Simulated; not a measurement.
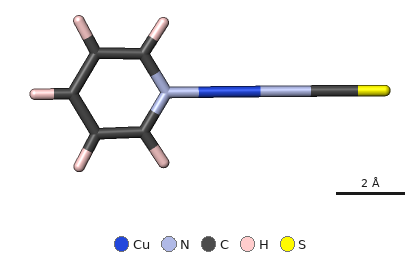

The structure as given in the input (stick view, seen on its broad side). Sticks mark near contacts. Bond lengths as drawn: Cu–N 1.79 to 1.86 Å, C–C 1.39 to 1.40 Å, C–H 1.09 Å, C–N 1.19 to 1.35 Å and C–S 1.60 Å.

**Single-point calculation of C₆H₅CuN₂S**

System: C₆H₅CuN₂S (Cu(py)(NCS)), multiplicity 3.
Method: ROKS wB97X/def2-mTZVP.

The geometry comes from this level: r2SCAN-D4/def2-SVP.

The input
```yaml
crystal:
  periodic: [false, false, false]
  atoms:
    - {symbol: Cu, position_ang: [0.000902, 0.013759, -1.919902]}
    - {symbol: N, position_ang: [-0.001131, 0.002978, -0.055739]}
    - {symbol: C, position_ang: [-0.050765, -1.162353, 0.631099]}
    - {symbol: C, position_ang: [-0.052894, -1.210061, 2.021165]}
    - {symbol: C, position_ang: [-0.002129, -0.014627, 2.743226]}
    - {symbol: C, position_ang: [0.049062, 1.189786, 2.036262]}
    - {symbol: C, position_ang: [0.047911, 1.159587, 0.645687]}
    - {symbol: H, position_ang: [-0.089540, -2.075964, 0.031170]}
    - {symbol: H, position_ang: [-0.094045, -2.178313, 2.525503]}
    - {symbol: H, position_ang: [-0.002420, -0.021497, 3.836500]}
    - {symbol: H, position_ang: [0.089854, 2.151600, 2.552802]}
    - {symbol: H, position_ang: [0.087134, 2.080689, 0.057348]}
    - {symbol: N, position_ang: [0.003377, 0.021142, -3.705026]}
    - {symbol: C, position_ang: [0.005732, 0.021479, -4.899512]}
    - {symbol: S, position_ang: [0.008943, 0.021775, -6.500554]}
basis:
  gaussian: {orbitals: def2-mTZVP}
magnetization: {spin_polarized: false, initial_magnetization: 2}
hamiltonian: {xc: {name: wB97X}}
```

Run as:
```bash
dft run in.yaml --threads 4 --pin off --events-out ev --progress --plain --max-ram 4787MiB
```

The program's output
```
Functional definition: wB97X
  name "wB97X"
  cite "Chai & Head-Gordon, J. Chem. Phys. 128, 084106 (2008) doi:10.1063/1.2834918"
  cite "Becke, J. Chem. Phys. 107, 8554 (1997) doi:10.1063/1.475007"
  parameter omega = 0.3/bohr
  parameter cx = 0.157706
  parameter cx1 = 0.726479
  parameter cx2 = 1.04760
  parameter cx3 = -5.70635
  parameter cx4 = 13.2794
  parameter css1 = -4.33879
  parameter css2 = 18.2308
  parameter css3 = -31.7430
  parameter css4 = 17.2901
  parameter cos1 = 2.37031
  parameter cos2 = -11.3995
  parameter cos3 = 6.58405
  parameter cos4 = -3.78132
  # The coefficients of nought are those of the uniform gas.
  exchange = spin_sum(e_x_unif_sr(omega)*poly(b97_u_x, 1 - cx, cx1, cx2, cx3, cx4)) + cx*exact_x_sr(omega)
      + exact_x_lr(omega)
  correlation = spin_sum(e_c_pw_same_spin*poly(b97_u_same, 1, css1, css2, css3, css4))
      + integral(e_c_pw_opposite_spin*poly(b97_u_opposite, 1, cos1, cos2, cos3, cos4))
2102 factors; integrals over basis functions are off by at most 1.3e-3 eV
482 factors; integrals over basis functions are off by at most 9.8e-6 eV
mean field evaluation 1: about -64745.3767 eV, gradient 7.9e1 eV
mean field evaluation 2: about -64745.6993 eV, gradient 7.9e1 eV
mean field evaluation 4: about -64747.9609 eV, gradient 6.0e1 eV
mean field evaluation 8: about -64758.0230 eV, gradient 2.7e0 eV
mean field evaluation 16: about -64758.1180 eV, gradient 1.2e0 eV
mean field evaluation 32: about -64394.2422 eV, gradient 2.4e2 eV
mean field evaluation 64: about -64744.9582 eV, gradient 5.9e1 eV
mean field evaluation 96: about -64757.5245 eV, gradient 5.0e0 eV
mean field -64758.13099322 eV, -2379.8174193633 hartree, gradient 1.0e-5 eV, S^2 2.000000; 8 other end points of the search recorded, 0 dependent functions left out
reference -64758.13094474 eV, -2379.8174175814 hartree; 51, 49 occupied and 171, 173 virtual orbitals, 2102 factors
Total energy: -64758.13094474 eV, -2379.8174175814 hartree
```

Summary

```json
{"quantity": "outcome", "value": "converged"}
{"quantity": "total energy", "value": "−64758.1309 eV"}
{"quantity": "⟨S²⟩", "value": "2.000"}
{"quantity": "SCF solution under orbital rotations", "value": "stable"}
{"quantity": "hardware", "value": "4 threads of Arm Neoverse V1, 23 GiB of memory available, shared host"}
{"quantity": "wall time", "value": "2.7 min (CPU time 11 min)"}
{"quantity": "peak memory", "value": "1.6 GiB"}
```
